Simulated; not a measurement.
# SnH2 (singlet): correlated methods under varied settings

What do other methods and options give for SnH2 (singlet) at this geometry, and how long do they take?

Program: an electronic-structure code, Gaussian basis. Level of theory: the settings change from run to run. These are calculated values, not measurements.

14 further runs of the same task are left out: 4 that didn't finish, 10 set aside as unsound or not needed.

### Step 1. The system

The geometry is a PBE0/def2-TZVPD stationary point (not a proven minimum) of the parent state, kept for this charge and spin. No spin-orbit coupling is included. Elements past krypton take def2 core potentials.

3 atoms, charge 0, spin multiplicity 1.

Atoms are counted from 1 here; the program's logs count them from 0.

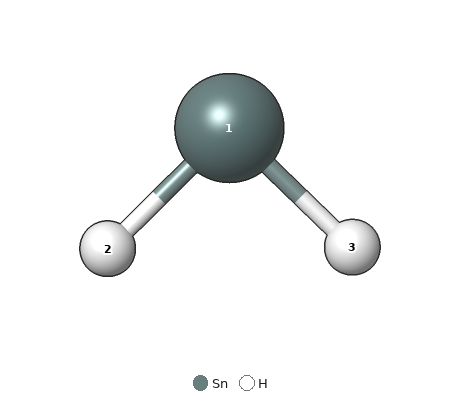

The geometry (tin teal, hydrogen white); atoms are numbered from 1 in the order of the file.

### Step 2. CCSD on RHF/def2-SVP

File in.yaml:

```yaml
crystal:
  periodic: [false, false, false]
  atoms:
    - {symbol: Sn, position_ang: [0.000000, -0.021089, 0.000000]}
    - {symbol: H, position_ang: [0.000000, 1.241896, -1.288086]}
    - {symbol: H, position_ang: [0.000000, 1.241874, 1.288107]}
basis:
  gaussian: {orbitals: def2-SVP}
magnetization: {spin_polarized: false}
correlation: {method: ccsd, electrons: outside_noble_gas}
output: {forces: true}
```

Launch:

```bash
> dft run in.yaml --threads 1 --pin off --events-out ev --progress --plain --max-ram 2393MiB
```

Standard output, cut to the lines that bear on the results:

```text
Functional definition: HF
  name "HF"
  cite "Fock, Z. Phys. 61, 126 (1930) doi:10.1007/BF01340294"
  parent pbe
[...]
444 factors; integrals over basis functions are off by at most 5.4e-4 eV
[...]
mean field -5835.94765236 eV, -214.4671204770 hartree, gradient 1.0e-6 eV, S^2 0.000000; 0 other end points of the search recorded, 0 dependent functions left out; unrestricted orbitals would lower it
9 core orbitals not correlated: weight in the atoms' cores, before any rotation towards them, 0.999 or more for the frozen orbitals, at most 0.001 for the correlated occupied ones
reference -5835.94765236 eV, -214.4671204770 hartree; 3, 3 occupied and 24, 24 virtual orbitals, 444 factors
second order -2.03922200 eV of doubles, -0.00000000 eV of singles
cycle   1  -2.49228455 eV  change   -4.5e-1 eV  update   6.3e-2
[...]
cycle  10  -2.71575716 eV  change   -3.0e-6 eV  update   1.5e-6
[...]
Total energy: -5838.66340952 eV, -214.5669227117 hartree
Atom 0 at     0.000000    -0.021089     0.000000 Å, force    -0.000000     0.311063     0.000003 eV/Å
Atom 1 at     0.000000     1.241896    -1.288086 Å, force    -0.000000    -0.155533     0.157755 eV/Å
Atom 2 at     0.000000     1.241874     1.288107 Å, force    -0.000000    -0.155530    -0.157758 eV/Å
Dipole moment:    -0.000000    -0.135259    -0.000001 e Å
```

Wall time 1.1 s (1 thread of Arm Neoverse N1, shared host).

From the report: correlation -2.7158 eV; T1 0.015; largest double amplitude 0.08.

### Step 3. CCSD on UHF/def2-SVP

Changes to in.yaml since step 2:

```diff
@@ -8,4 +8,4 @@
   gaussian: {orbitals: def2-SVP}
-magnetization: {spin_polarized: false}
-correlation: {method: ccsd, electrons: outside_noble_gas}
-output: {forces: true}
+magnetization: {spin_polarized: true, initial_magnetization: 0}
+correlation: {method: ccsd, electrons: all}
+scf: {omitted_lower_state_checks: [cluster_reference]}
```

Same command.

Standard output, cut to the lines that bear on the results:

```text
Functional definition: HF
  name "HF"
  cite "Fock, Z. Phys. 61, 126 (1930) doi:10.1007/BF01340294"
  parent pbe
[...]
444 factors; integrals over basis functions are off by at most 5.4e-4 eV
[...]
mean field -5835.95342655 eV, -214.4673326744 hartree, gradient 2.4e-6 eV, S^2 0.113003; 4 other end points of the search recorded, 0 dependent functions left out
reference -5835.95342655 eV, -214.4673326744 hartree; 12, 12 occupied and 24, 24 virtual orbitals, 444 factors
second order -3.12113809 eV of doubles, -0.00000000 eV of singles
cycle   1  -3.53552293 eV  change   -4.1e-1 eV  update   6.7e-2
[...]
cycle  11  -3.83700817 eV  change    8.3e-6 eV  update   1.3e-5
Total energy: -5839.79043472 eV, -214.6083401239 hartree
Checks for a lower state left out: cluster_reference
```

It took 2.1 s on 1 thread of Arm Neoverse N1, shared host.

From the report: ⟨S²⟩ of the determinant 0.113 (pure singlet: 0.00); correlation -3.8370 eV; T1 0.030; largest double amplitude 0.08.

### Step 4. CISD/def2-TZVP

File in.yaml:

```yaml
crystal:
  periodic: [false, false, false]
  atoms:
    - {symbol: Sn, position_ang: [0.000000, -0.021089, 0.000000]}
    - {symbol: H, position_ang: [0.000000, 1.241896, -1.288086]}
    - {symbol: H, position_ang: [0.000000, 1.241874, 1.288107]}
basis:
  gaussian: {orbitals: def2-TZVP}
correlation: {active_space: {ras: {orbitals: [3, 0, 50], electrons: 6, max_holes: 2, max_particles: 2}, fixed_orbitals: true}}
```

Same command.

Standard output:

```text
Functional definition: HF
  name "HF"
  cite "Fock, Z. Phys. 61, 126 (1930) doi:10.1007/BF01340294"
  parent pbe
  exchange = exact_x
  correlation = 0
580 factors; integrals over basis functions are off by at most 1.1e-3 eV
mean field evaluation 1: about -5835.8016 eV, gradient 7.9e0 eV
mean field evaluation 2: about -5835.8034 eV, gradient 7.9e0 eV
mean field evaluation 4: about -5836.1494 eV, gradient 1.1e0 eV
mean field evaluation 8: about -5836.1541 eV, gradient 1.5e-3 eV
mean field -5836.15410229 eV, -214.4747073717 hartree, gradient 3.0e-6 eV, S^2 0.000000; 0 other end points of the search recorded, 0 dependent functions left out
reference -5836.15410229 eV, -214.4747073717 hartree; 12, 12 occupied and 50, 50 virtual orbitals, 580 factors
state -5839.07769959 eV, -214.5821475908 hartree
Total energy: -5839.07769959 eV, -214.5821475908 hartree
```

Wall time 2.5 s (1 thread of Arm Neoverse N1, shared host).

From the report: 8,531 determinants.

### Step 5. CCSD(T)/def2-mTZVP

File in.yaml:

```yaml
crystal:
  periodic: [false, false, false]
  atoms:
    - {symbol: Sn, position_ang: [0.000000, -0.021089, 0.000000]}
    - {symbol: H, position_ang: [0.000000, 1.241896, -1.288086]}
    - {symbol: H, position_ang: [0.000000, 1.241874, 1.288107]}
basis:
  gaussian: {orbitals: def2-mTZVP}
magnetization: {spin_polarized: false}
hamiltonian: {xc: {name: PBE0}, pseudopotentials: {relativity: none}}
correlation: {method: ccsd_t, electrons: valence}
output: {forces: true}
```

The command is unchanged.

Standard output, cut to the lines that bear on the results:

```text
Functional definition: PBE0
  name "PBE0"
  cite "Adamo & Barone, J. Chem. Phys. 110, 6158 (1999) doi:10.1063/1.478522"
  cite "Perdew, Burke & Ernzerhof, Phys. Rev. Lett. 77, 3865 (1996) doi:10.1103/PhysRevLett.77.3865"
  parent pbe
[...]
504 factors; integrals over basis functions are off by at most 2.0e-4 eV
[...]
mean field -5862.78559065 eV, -215.4533965175 hartree, gradient 9.4e-7 eV, S^2 0.000000; 0 other end points of the search recorded, 0 dependent functions left out
4 core orbitals not correlated: weight in the atoms' cores, before any rotation towards them, 1.000 or more for the frozen orbitals, at most 0.000 for the correlated occupied ones
reference -5835.70374122 eV, -214.4581569079 hartree; 8, 8 occupied and 30, 30 virtual orbitals, 504 factors
second order -3.60810189 eV of doubles, -0.19888747 eV of singles
cycle   1  -4.02257403 eV  change   -2.2e-1 eV  update   6.5e-2
[...]
cycle  10  -4.25289923 eV  change   -9.3e-7 eV  update   2.2e-6
perturbative correction -0.12366491 eV, -0.0045446015 hartree
[...]
Total energy: -5840.08030536 eV, -214.6189926733 hartree
Atom 0 at     0.000000    -0.021089     0.000000 Å, force    -0.000000     0.112100     0.000001 eV/Å
Atom 1 at     0.000000     1.241896    -1.288086 Å, force    -0.000000    -0.056051     0.098428 eV/Å
Atom 2 at     0.000000     1.241874     1.288107 Å, force    -0.000000    -0.056049    -0.098429 eV/Å
Dipole moment:     0.000000    -0.115457    -0.000001 e Å
```

It took 4.3 s on 1 thread of Arm Neoverse N1, shared host.

From the report: correlation -4.3766 eV; T1 0.011; largest double amplitude 0.07. The orbitals are Kohn-Sham ones, so correlation energy and T1 don't compare with those on Hartree-Fock orbitals.

### Step 6. CCSD(T) on RHF/def2-TZVPD

File in.yaml:

```yaml
crystal:
  periodic: [false, false, false]
  atoms:
    - {symbol: Sn, position_ang: [0.000000, -0.021089, 0.000000]}
    - {symbol: H, position_ang: [0.000000, 1.241896, -1.288086]}
    - {symbol: H, position_ang: [0.000000, 1.241874, 1.288107]}
basis:
  gaussian: {orbitals: def2-TZVPD}
magnetization: {spin_polarized: false}
correlation: {method: ccsd_t, electrons: outside_noble_gas}
scf: {lower_state_search: full}
```

The command is unchanged.

Standard output, cut to the lines that bear on the results:

```text
Functional definition: HF
  name "HF"
  cite "Fock, Z. Phys. 61, 126 (1930) doi:10.1007/BF01340294"
  parent pbe
[...]
665 factors; integrals over basis functions are off by at most 1.1e-3 eV
[...]
mean field -5836.15774146 eV, -214.4748411088 hartree, gradient 2.5e-6 eV, S^2 0.000000; 0 other end points of the search recorded, 0 dependent functions left out; unrestricted orbitals would lower it
9 core orbitals not correlated: weight in the atoms' cores, before any rotation towards them, 0.999 or more for the frozen orbitals, at most 0.001 for the correlated occupied ones
reference -5836.15774146 eV, -214.4748411088 hartree; 3, 3 occupied and 62, 62 virtual orbitals, 665 factors
second order -2.42935362 eV of doubles, -0.00000000 eV of singles
cycle   1  -2.88749639 eV  change   -4.6e-1 eV  update   6.3e-2
[...]
cycle  10  -3.10545548 eV  change   -2.4e-6 eV  update   3.2e-6
perturbative correction -0.07515656 eV, -0.0027619527 hartree
Total energy: -5839.33835350 eV, -214.5917264455 hartree
```

Run time: 2.2 s. Hardware: 1 thread of Arm Neoverse N1, shared host.

From the report: correlation -3.1806 eV; T1 0.015; largest double amplitude 0.08.

### Step 7. MP2 on UHF/def2-TZVP

File in.yaml:

```yaml
crystal:
  periodic: [false, false, false]
  atoms:
    - {symbol: Sn, position_ang: [0.000000, -0.021089, 0.000000]}
    - {symbol: H, position_ang: [0.000000, 1.241896, -1.288086]}
    - {symbol: H, position_ang: [0.000000, 1.241874, 1.288107]}
basis:
  gaussian: {orbitals: def2-TZVP, point_charges: [{charge: 0.50, position_ang: [3.926, 0.372, 0.888]}]}
magnetization: {spin_polarized: true, initial_magnetization: 0}
correlation: {method: mp2, electrons: outside_noble_gas}
accuracy: high
output: {forces: true}
```

Launched as before.

Standard output, cut to the lines that bear on the results:

```text
Functional definition: HF
  name "HF"
  cite "Fock, Z. Phys. 61, 126 (1930) doi:10.1007/BF01340294"
  parent pbe
[...]
1161 factors; integrals over basis functions are off by at most 2.6e-9 eV
[...]
mean field -5836.05809661 eV, -214.4711792282 hartree, gradient 6.3e-8 eV, S^2 0.240016; 3 other end points of the search recorded, 0 dependent functions left out
9 core orbitals not correlated: weight in the atoms' cores, before any rotation towards them, 0.999 or more for the frozen orbitals, at most 0.001 for the correlated occupied ones
reference -5836.05809661 eV, -214.4711792282 hartree; 3, 3 occupied and 50, 50 virtual orbitals, 1161 factors
second order -2.26298683 eV of doubles, -0.00000000 eV of singles
[...]
Total energy: -5838.32108344 eV, -214.5543424603 hartree
Atom 0 at     0.000000    -0.021089     0.000000 Å, force    -0.102110     0.325680    -0.107964 eV/Å
Atom 1 at     0.000000     1.241896    -1.288086 Å, force    -0.034154    -0.201995     0.345373 eV/Å
Atom 2 at     0.000000     1.241874     1.288107 Å, force     0.048704    -0.137132    -0.284399 eV/Å
Dipole moment:    -0.151130    -0.126171    -0.039839 e Å
```

Wall time 6.5 s (1 thread of Arm Neoverse N1, shared host).

From the report: ⟨S²⟩ of the determinant 0.240 (pure singlet: 0.00).

### Step 8. CCSD on RHF/def2-TZVPD

File in.yaml:

```yaml
crystal:
  periodic: [false, false, false]
  atoms:
    - {symbol: Sn, position_ang: [0.000000, -0.021089, 0.000000]}
    - {symbol: H, position_ang: [0.000000, 1.241896, -1.288086]}
    - {symbol: H, position_ang: [0.000000, 1.241874, 1.288107]}
basis:
  gaussian: {orbitals: def2-TZVPD}
magnetization: {spin_polarized: false}
correlation: {method: ccsd, electrons: outside_noble_gas, diis_vectors: 1}
```

Launched as before.

Standard output, cut to the lines that bear on the results:

```text
Functional definition: HF
  name "HF"
  cite "Fock, Z. Phys. 61, 126 (1930) doi:10.1007/BF01340294"
  parent pbe
[...]
665 factors; integrals over basis functions are off by at most 1.1e-3 eV
[...]
mean field -5836.15774146 eV, -214.4748411088 hartree, gradient 2.5e-6 eV, S^2 0.000000; 0 other end points of the search recorded, 0 dependent functions left out; unrestricted orbitals would lower it
9 core orbitals not correlated: weight in the atoms' cores, before any rotation towards them, 0.999 or more for the frozen orbitals, at most 0.001 for the correlated occupied ones
reference -5836.15774146 eV, -214.4748411088 hartree; 3, 3 occupied and 62, 62 virtual orbitals, 665 factors
second order -2.42935362 eV of doubles, -0.00000000 eV of singles
cycle   1  -2.88749639 eV  change   -4.6e-1 eV  update   6.3e-2
[...]
cycle  12  -3.10545685 eV  change    2.2e-6 eV  update   3.9e-6
Total energy: -5839.26319831 eV, -214.5889645432 hartree
```

It took 2.2 s on 1 thread of Arm Neoverse N1, shared host.

From the report: correlation -3.1055 eV; T1 0.015; largest double amplitude 0.08.

### Step 9. MP2 on UHF/def2-mTZVP

File in.yaml:

```yaml
crystal:
  periodic: [false, false, false]
  atoms:
    - {symbol: Sn, position_ang: [0.000000, -0.021089, 0.000000]}
    - {symbol: H, position_ang: [0.000000, 1.241896, -1.288086]}
    - {symbol: H, position_ang: [0.000000, 1.241874, 1.288107]}
basis:
  gaussian: {orbitals: def2-mTZVP}
magnetization: {spin_polarized: true, initial_magnetization: 0}
correlation: {method: mp2, electrons: outside_noble_gas}
scf: {lower_state_search: off}
output: {forces: true}
```

Same command.

Standard output, cut to the lines that bear on the results:

```text
Functional definition: HF
  name "HF"
  cite "Fock, Z. Phys. 61, 126 (1930) doi:10.1007/BF01340294"
  parent pbe
[...]
504 factors; integrals over basis functions are off by at most 2.0e-4 eV
[...]
mean field -5835.97799301 eV, -214.4682354752 hartree, gradient 1.6e-6 eV, S^2 0.128104; 1 other end points of the search recorded, 0 dependent functions left out
9 core orbitals not correlated: weight in the atoms' cores, before any rotation towards them, 0.999 or more for the frozen orbitals, at most 0.001 for the correlated occupied ones
reference -5835.97799301 eV, -214.4682354752 hartree; 3, 3 occupied and 30, 30 virtual orbitals, 504 factors
second order -1.71118262 eV of doubles, -0.00000000 eV of singles
[...]
Total energy: -5837.68917563 eV, -214.5311202767 hartree
Atom 0 at     0.000000    -0.021089     0.000000 Å, force     0.000000    -0.030759    -0.000000 eV/Å
Atom 1 at     0.000000     1.241896    -1.288086 Å, force    -0.000000     0.015378     0.206808 eV/Å
Atom 2 at     0.000000     1.241874     1.288107 Å, force    -0.000000     0.015381    -0.206808 eV/Å
Dipole moment:     0.000000    -0.094424    -0.000001 e Å
Checks for a lower state left out: starts, cluster_reference, orbital_swaps, neighbouring_geometries, increment
```

Run time: 1.7 s. Hardware: 1 thread of Arm Neoverse N1, shared host.

From the report: ⟨S²⟩ of the determinant 0.128 (pure singlet: 0.00).

### Step 10. HF/def2-TZVPD

File in.yaml:

```yaml
crystal:
  periodic: [false, false, false]
  atoms:
    - {symbol: Sn, position_ang: [0.000000, -0.021089, 0.000000]}
    - {symbol: H, position_ang: [0.000000, 1.241896, -1.288086]}
    - {symbol: H, position_ang: [0.000000, 1.241874, 1.288107]}
basis:
  gaussian: {orbitals: def2-TZVPD}
magnetization: {spin_polarized: false}
hamiltonian: {xc: hf}
output: {orbitals: {seedname: orbitals}}
```

Same command.

Standard output:

```text
Functional definition: HF
  name "HF"
  cite "Fock, Z. Phys. 61, 126 (1930) doi:10.1007/BF01340294"
  parent pbe
  exchange = exact_x
  correlation = 0
660 factors; their error is unknown
mean field evaluation 1: about -5835.4746 eV, gradient 8.0e0 eV
mean field evaluation 2: about -5835.7980 eV, gradient 2.9e0 eV
mean field evaluation 4: about -5835.8350 eV, gradient 1.9e-1 eV
mean field evaluation 8: about -5836.1575 eV, gradient 1.0e-1 eV
mean field evaluation 16: about -5836.1576 eV, gradient 1.0e-5 eV
mean field -5836.15756825 eV, -214.4748347435 hartree, gradient 1.0e-5 eV, S^2 0.000000; 0 other end points of the search recorded, 0 dependent functions left out
reference -5836.15756825 eV, -214.4748347435 hartree; 12, 12 occupied and 62, 62 virtual orbitals, 660 factors
Total energy: -5836.15756825 eV, -214.4748347435 hartree
```

Wall time 0.54 s (1 thread of Arm Neoverse N1, shared host).

### Step 11. All runs side by side

```csv
level,correlated,functions,energy (eV),time
CCSD on RHF/def2-SVP,outside noble gas,36,-5838.6634,1.1 s
CCSD on UHF/def2-SVP,all,36,-5839.7904,2.1 s
CISD/def2-TZVP,outside noble gas,62,-5839.0777,2.5 s
CCSD(T)/def2-mTZVP (on PBE0 orbitals),valence,42,-5840.0803,4.3 s
CCSD(T) on RHF/def2-TZVPD,outside noble gas,74,-5839.3384,2.2 s
MP2 on UHF/def2-TZVP (beside a point charge),outside noble gas,62,-5838.3211,6.5 s
CCSD on RHF/def2-TZVPD,outside noble gas,74,-5839.2632,2.2 s
MP2 on UHF/def2-mTZVP,outside noble gas,42,-5837.6892,1.7 s
HF/def2-TZVPD,,74,-5836.1576,0.54 s
```

### Step 12. Results

| quantity | value |
| --- | --- |
| runs | 9 |
| quickest | HF/def2-TZVPD, 0.54 s |
| slowest | MP2 on UHF/def2-TZVP (beside a point charge), 6.5 s |

**Reading.** Total energies in different bases, with other cores or another treatment of relativity can't be set against each other. MP2 on UHF/def2-TZVP (beside a point charge) took 12 times as long as HF/def2-TZVPD; the jobs differ in more than the method.
